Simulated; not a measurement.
System: a (100) slab cut from Al (Fm-3m), 16 atoms in the cell. Starting structure of the relaxation:

```cif
data_structure
_symmetry_space_group_name_H-M 'P 1'
_symmetry_Int_Tables_number 1
_cell_length_a 5.6324
_cell_length_b 5.6324
_cell_length_c 22.9741
_cell_angle_alpha 90.000
_cell_angle_beta 90.000
_cell_angle_gamma 90.000
_cell_volume 728.83
loop_
_atom_site_label
_atom_site_type_symbol
_atom_site_fract_x
_atom_site_fract_y
_atom_site_fract_z
_atom_site_occupancy
Al1 Al 0.25000 0.25000 0.36998 1
Al2 Al 0.25000 0.75000 0.36998 1
Al3 Al 0.75000 0.25000 0.36998 1
Al4 Al 0.75000 0.75000 0.36998 1
Al5 Al 0.50000 0.50000 0.45666 1
Al6 Al 0.50000 0.00000 0.45666 1
Al7 Al 0.00000 0.50000 0.45666 1
Al8 Al 0.00000 0.00000 0.45666 1
Al9 Al 0.75000 0.75000 0.54334 1
Al10 Al 0.75000 0.25000 0.54334 1
Al11 Al 0.25000 0.75000 0.54334 1
Al12 Al 0.25000 0.25000 0.54334 1
Al13 Al 0.00000 0.00000 0.63002 1
Al14 Al 0.00000 0.50000 0.63002 1
Al15 Al 0.50000 0.00000 0.63002 1
Al16 Al 0.50000 0.50000 0.63002 1
```

DFT PBE+D3(BJ), scalar-relativistic, plane waves, PAW, no spin polarisation, 5×5×1 k mesh, 420 eV cutoff, Gaussian smearing of 0.1 eV.

What does the potential across the slab give for the work function?

The work function is 4.29 eV on the top face and 4.31 eV on the bottom face. The two vacuum levels nearly agree, so the slab has next to no dipole along its normal. The outermost atoms are 6.1 Å apart, which leaves 16.8 Å of vacuum in a cell 23.0 Å high.

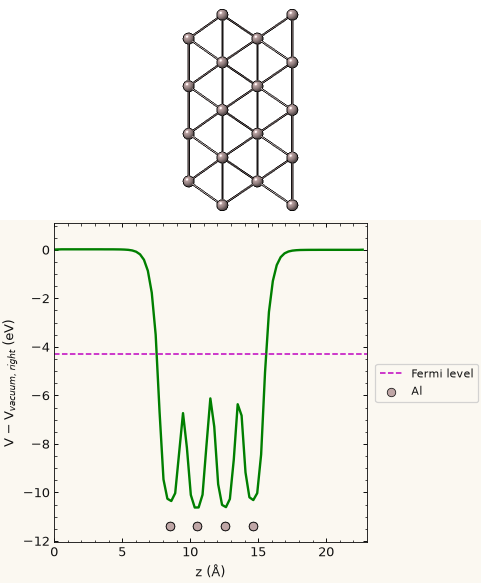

Plane-averaged electrostatic potential energy of an electron across the slab; circles at the bottom mark the heights of the atoms (positions after relaxation). The structure is drawn too.

A run of the PBE+D3(BJ) relaxation behind this (16 atoms in its input) took 17 s (wall time) on 4 threads of Intel Xeon 6975P-C (Granite Rapids), with a peak memory of 1.1 GiB. Launch command: `dft run input.yaml --threads 4 --pin off --max-ram 10240MiB --backend cpu --events-out ev --progress --plain --runs-dir out`. The host was shared, and the program was a development build.
